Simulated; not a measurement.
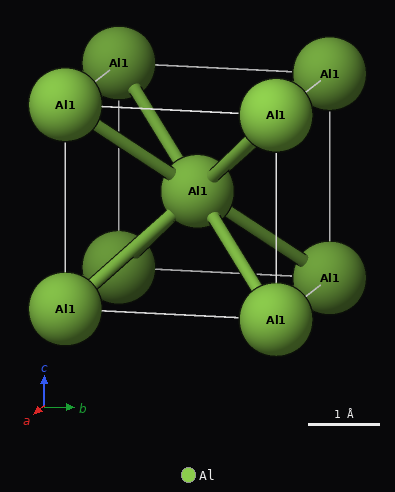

*The structure (ball-and-stick view of the cell 2 times as large as that of the calculation, set on its symmetry axes, seen slightly off an axis; atoms are numbered from 1 in the order of the input).*

Near neighbours in the crystal (not all of them lie inside the picture): Al has 8 Al at 2.63 Å.

Al: single-point calculation

- system: Al (I4/mmm, 1 atom in the cell)
- method: DFT PBEsol, scalar-relativistic, plane waves, PAW, no spin polarisation

The structure derives from a Materials Project entry. It belongs to a series of runs on one base structure; here: strain -0.040 along x and y, -0.080 along z, atoms carried along. Figures and captions count atoms from 1; the log counts them from 0 in places.

## Input file
```yaml
crystal:
  lattice:
    - [-1.5421814437, 1.5421814437, 1.4779238836]
    - [1.5421814437, -1.5421814437, 1.4779238836]
    - [1.5421814437, 1.5421814437, -1.4779238836]
  atoms:
    - { symbol: Al, position: [0.0, 0.0, 0.0] }
basis:
  ecutwfc: 420
kpoints:
  mp_grid: { grid: [26, 26, 26] }
hamiltonian:
  xc: pbesol
scf:
  occupations: { method: gaussian, width: 0.15 }
output:
  forces: true
  stress: true
  eigenvalues: true
  write_density: true
  write_potential: true
  elf: true
  volumetric_format: npy
```

Hardware: 2 threads of Arm Neoverse V2, 128 GiB of memory available, shared host.

Command:
```bash
dft run input.yaml --threads 2 --pin off --max-ram 5120MiB --backend cpu --events-out ev --progress --plain --runs-dir out
```

## Log
```
Engine: dft, aarch64-unknown-linux-gnu
Pseudopotentials: kind: paw
Pseudopotential: Al, paw, valence charge 3, recommended cutoff 420 eV (normal), Al.paw
Functional definition: PBEsol
  exchange = pbesol_x
  correlation = pbesol_c
Crystal: 1 atoms, lattice volume = 14.060 Å³
Basis set: ecut = 420 eV, 281 PW (Γ), exchange–correlation on 36×36×36 points (8 copies of the dense FFT grid, shifted against one another)
Bands: 6, of which v1, the nominal top of the filled ones, is band 2 counted from 1 (1 counted from 0)
Symmetry: 16 space group operations
Space group: I4/mmm (ITA 139), of the structure as read, at distance tolerance 2.4e-5 Å
k-points: 1330 of 17576
Non-local potential: Al, projectors of the file, l = 0: 2, l = 1: 2, l = 2: 1
PAW form: soft (Blöchl's): semilocal exchange-correlation on the pseudo side does not see the compensation charge
PAW frozen core: Al, regenerated for the run's functional, and the local potential with it (the file was generated under x = pbe(κ = 0.804, μ = 0.2195149727645171), c = pbe(β = 0.06672455060314922))
PAW one-centre angular grid: Al, 110 points (default); XC on 64 Gauss nodes
Initial density: superposition of atomic densities (neutral atoms: chi_scale 0, normalization atom), corrected by the library's trained network
Initial wavefunctions: pseudopotential atomic-orbital guess
Functional: x = pbesol(κ = 0.804, μ = 0.12345679012345678), c = pbesol(β = 0.046)
SCF iter   1: F=—  HF=-524.338554 eV  |F-HF|=—  |Δ(HF+E_count)|=         —  Δρ=7.87e-4  dr2=5.01e-5  ethr=1.77e-3  ⟨swp⟩=4.6  Hψ=69104  notcnv=0
preconditioner: auto → none  [metal: Δε(μ)=0.003 eV  Ē_g=14.662 eV  σ=0.150 eV  W_gap=0.01  n_scr=0 (ndim 8)  ℏωp=17.2 eV  f_vac=0.000  D(μ)=0.39/eV (n_scr^D=0)]
SCF iter   2: F=—  HF=-524.338543 eV  |F-HF|=—  |Δ(HF+E_count)|=   1.09e-5  Δρ=3.83e-4  dr2=1.13e-5  ethr=1.67e-6  ⟨swp⟩=1.7  Hψ=19699  notcnv=0
iter 3 did not close the SCF: its close was put off for the readings that it lacked (scf_convergence_deferred on its scf_iter line)
SCF iter   3: F=-524.338541 eV  HF=-524.338541 eV  |F-HF|=2.24e-10  |Δ(HF+E_count)|=   1.58e-6  Δρ=8.50e-6  dr2=3.95e-9  ethr=3.75e-7  ⟨swp⟩=1.0  Hψ=7486  notcnv=0
iter 4 did not close the SCF: its close was put off for the readings that it lacked (scf_convergence_deferred on its scf_iter line)
SCF iter   4: F=-524.338541 eV  HF=-524.338541 eV  |F-HF|=3.27e-11  |Δ(HF+E_count)|=  3.17e-10  Δρ=1.20e-6  dr2=5.46e-11  ethr=1.32e-10  ⟨swp⟩=2.1  Hψ=9500  notcnv=0
iter 5 did not close the SCF: its close was put off for the readings that it lacked (scf_convergence_deferred on its scf_iter line)
SCF iter   5: F=-524.338541 eV  HF=-524.338541 eV  |F-HF|=0.00e0  |Δ(HF+E_count)|=  3.49e-11  Δρ=9.69e-8  dr2=4.90e-13  ethr=1.82e-12  ⟨swp⟩=1.0  Hψ=7521  notcnv=0
SCF iter   6: F=-524.338541 eV  HF=-524.338541 eV  |F-HF|=4.55e-13  |Δ(HF+E_count)|=  2.27e-13  Δρ=2.80e-9  dr2=9.70e-16  ethr=1.00e-12  ⟨swp⟩=3.7  Hψ=29757  notcnv=0
SCF 1 converged in 6 iterations: F = -524.338541 eV  dr2 = 9.70e-16
  greatest PAW one-centre occupation: 0.468 electrons in one spin orbital (limit 2), on the Al atom at site 0 (counted from 0), in its partial waves of l = 0
SCF converged after 6 iterations
Free energy (F): -524.338541 eV
Harris-Foulkes:  -524.338541 eV  (|F-HF|=4.55e-13)
Internal energy: -524.334134 eV  (E = F + TS)
E sigma→0 (E₀):  -524.336338 eV
Entropy (-TS):   -0.004407 eV (-4.407 meV/atom)
Fermi energy:    9.666882 eV
--- Per-component energies (eV) ---
  E_band       = 14.389655
  E_kinetic    = 25.396832
  E_local      = 12.288553  (includes V_loc(G=0)·N_el)
  E_nonlocal   = 10.929839
  E_hartree    = 0.117580
  E_xc         = -40.516221
  E_vxc        = -30.561747  (∫ρ·V_xc dr)
  E_paw        = -455.025142  (= ΣΔE_a)
  E_vpaw       = -3.898977  (= ΣTr[D̂ρ^β])
  E_aug_tail   = -0.000003  (compensation charges beyond the density's cutoff)
  E_ewald      = -77.544710
  E_core_change = 0.019139  (= ΣΔE_core)
  E_smearing   = -0.004407  (= −TS)
  E_closure    = 0.000000  (closes the sum)
  Σ components = -524.338541   (vs F -524.338541, Δ=0.00e0)
--- Forces (eV/Å), atoms counted from 1 ---
  atom   1  Al     0.00000000     0.00000000     0.00000000
  max |Σ_I F_I| component: 9.86e-32 eV/Å
--- Stress (GPa, compression-positive) ---
       17.671809       0.000000      -0.000000
        0.000000      17.671809      -0.000000
        0.000000       0.000000      16.133592
  P = ⅓ Tr σ = 17.1591 GPa (171.591 kbar)
--- Band table (eV; the first three rows and the last of 1330) ---
  k-point 0: bands = ["-2.6176", "23.0699", "24.1874", "24.1874", "26.4439", "26.5117"]
  k-point 1: bands = ["-2.5717", "22.5748", "23.9743", "24.0005", "25.7966", "26.4030"]
  k-point 2: bands = ["-2.4339", "21.3114", "23.4872", "23.5226", "25.3841", "25.9880"]
  k-point 1329: bands = ["11.3922", "11.3922", "12.0980", "12.5198", "12.7569", "17.4142"]
```

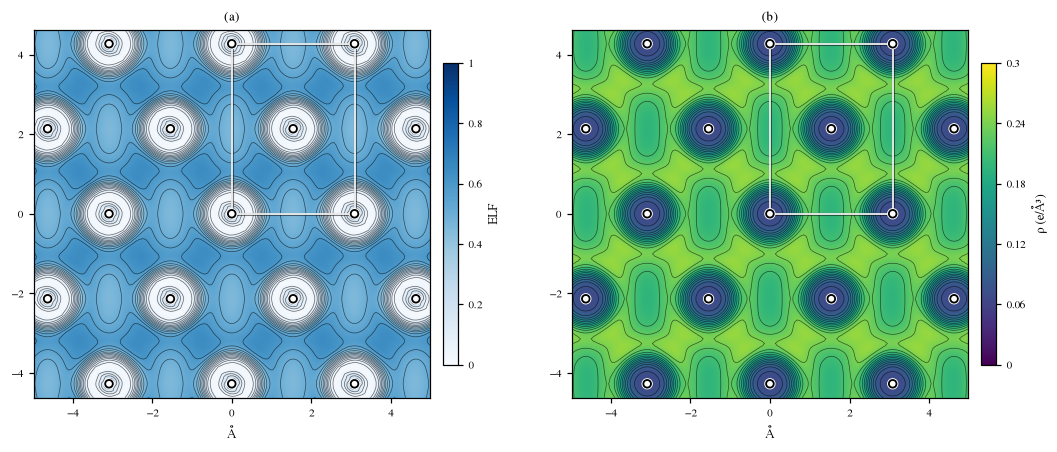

*(a) electron localisation function; (b) valence pseudo-density on the (101̄) plane of the conventional cell. Circles mark the nuclei in the plane (Al).*

Atoms in the plane: Al. Al–Al (2.63 Å): ρ is about 0.25 e/Å³ halfway; the ELF peaks at about 0.65 between the atoms. Away from the nuclei the density in this plane falls to 0.2 e/Å³ at its lowest. Core electrons are frozen (PAW), so the fields are smoothed inside the atomic spheres.

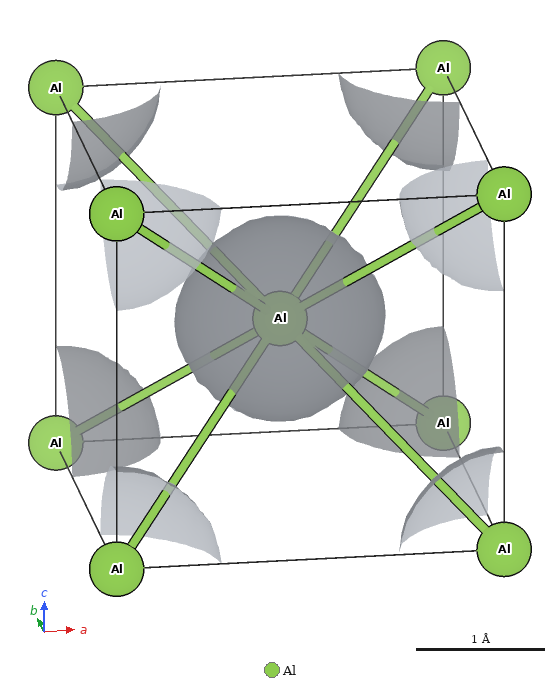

*Isosurface of the electron localisation function at 0.4 (grey), seen at an oblique angle. Only the valence region is drawn (cores and ρ < 0.01 e/Å³ removed). Sticks mark near contacts. The outline is the cell set on symmetry axes.*

The ELF exceeds this value in one network that runs through the whole crystal, counted in one cell of 2 atoms.  Values along the shortest contacts: Al–Al (2.63 Å): the ELF peaks at about 0.65 between the atoms.

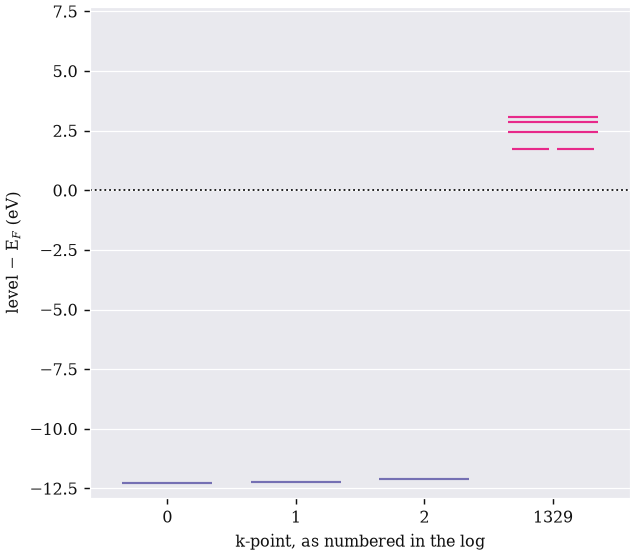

*Kohn–Sham levels near the Fermi level (dotted) at the few k-points that the log prints; levels within 0.02 eV of each other stand side by side.*

The system is metallic on the full mesh.

## Results in brief

- outcome: converged
- space group (tolerance 0.01 Å): I4/mmm (139)
- electrons treated: 3
- free energy: −524.3385 eV
- Fermi energy: 9.667 eV
- gap on the k-point mesh: none (metallic)
- pressure: 17.16 GPa
- largest force (length of the vector): under 0.001 eV/Å
- wall time: 4.3 s (CPU time 7.9 s)
- peak memory: 0.42 GiB

The cell is under a pressure of 17.2 GPa at this level, so it is not at its equilibrium volume.
